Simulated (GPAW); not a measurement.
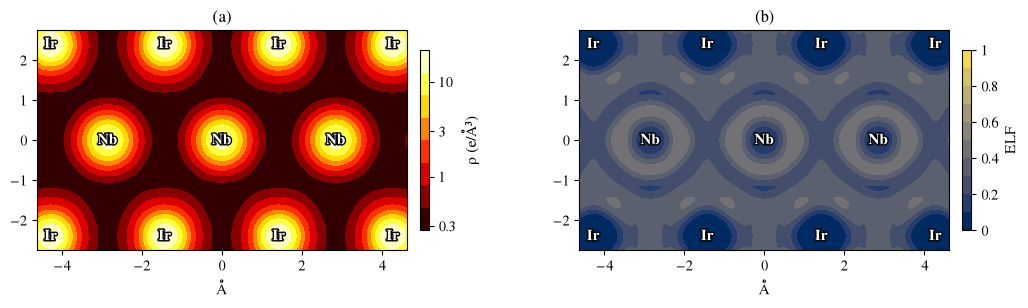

*NbIr. (a) valence charge density (pseudo); (b) electron localisation function on the (101̄) plane of the conventional cell.*

Space group P4/mmm; computed pressure about 5 GPa in this cell.

Level of theory: Kohn-Sham DFT of a periodic cell, PBE, GPAW PAW data sets (gpaw-data 1.2.1) (GPAW).

The density is the valence pseudo-density of a PAW calculation; it isn't the true density close to the nuclei.

The calculation's input:

```
from ase import Atoms
from ase.dft.bandgap import bandgap
from ase.io import write
from ase.units import Bohr, GPa
from gpaw import GPAW, PW
from gpaw.elf import elf_from_dft_calculation

atoms = Atoms(['Ir', 'Nb'],
              cell=[[2.850347435, 0.0, 0.0],
                    [0.0, 2.850347435, 0.0],
                    [0.0, 0.0, 3.861]],
              scaled_positions=[[0.0, 0.0, 0.0],
                                [0.5, 0.5, 0.5]],
              pbc=True)

calc = GPAW(mode=PW(600),
            xc='PBE',
            kpts={'size': (9, 9, 7), 'gamma': True},
            occupations={'name': 'fermi-dirac', 'width': 0.05},
            nbands=27,
            convergence={'density': 1e-05, 'energy': 1e-05},
            maxiter=150,
            txt='gpaw.txt')
atoms.calc = calc
energy = atoms.get_potential_energy()
forces = atoms.get_forces()
stress = atoms.get_stress()
calc.write('gs.gpw')
write('result.traj', atoms)
print(f'Energy: {energy:.6f} eV')
print('Forces (eV/A):')
print(forces.round(4))
print('Stress (GPa):', (stress / GPa).round(3))
print('Fermi level:', round(calc.get_fermi_level(), 4), 'eV')
print(f'Gap: {bandgap(calc)[0]:.4f} eV, direct: {bandgap(calc, direct=True)[0]:.4f} eV')

# fields on the real-space grid
write('density.cube', atoms, data=calc.get_pseudo_density() * Bohr**3)
write('potential.cube', atoms, data=calc.get_electrostatic_potential())
write('elf.cube', atoms, data=elf_from_dft_calculation(calc).data)
```

Command:

```sh
OMP_NUM_THREADS=1 python run.py
```

Below, planes, directions and counts refer to the conventional cell (a = 2.85 Å, b = 2.85 Å, c = 3.86 Å, α = 90.00°, β = 90.00°, γ = 90.00°).

Q: Describe what can be read from this map.

A: The section cuts through Ir and Nb sites.
Nb–Ir (2.79 Å): ρ is about 0.36 e/Å³ halfway; the ELF is about 0.30 at the midpoint.
Ir–Ir (2.85 Å): the density is about 0.38 e/Å³ at the midpoint; the ELF is about 0.40 at the midpoint.
Nb–Nb (2.85 Å): ρ at the midpoint is about 0.3 e/Å³; the ELF is about 0.25 at the midpoint (no shared electron pair shows on this line).
Between the atoms the lowest density in this plane is 0.27 e/Å³.

Run time: the PBE single point behind this (2 atoms in its input) took 35 s of wall time on one thread of Arm Neoverse V2. The host was shared, so the time is rough.
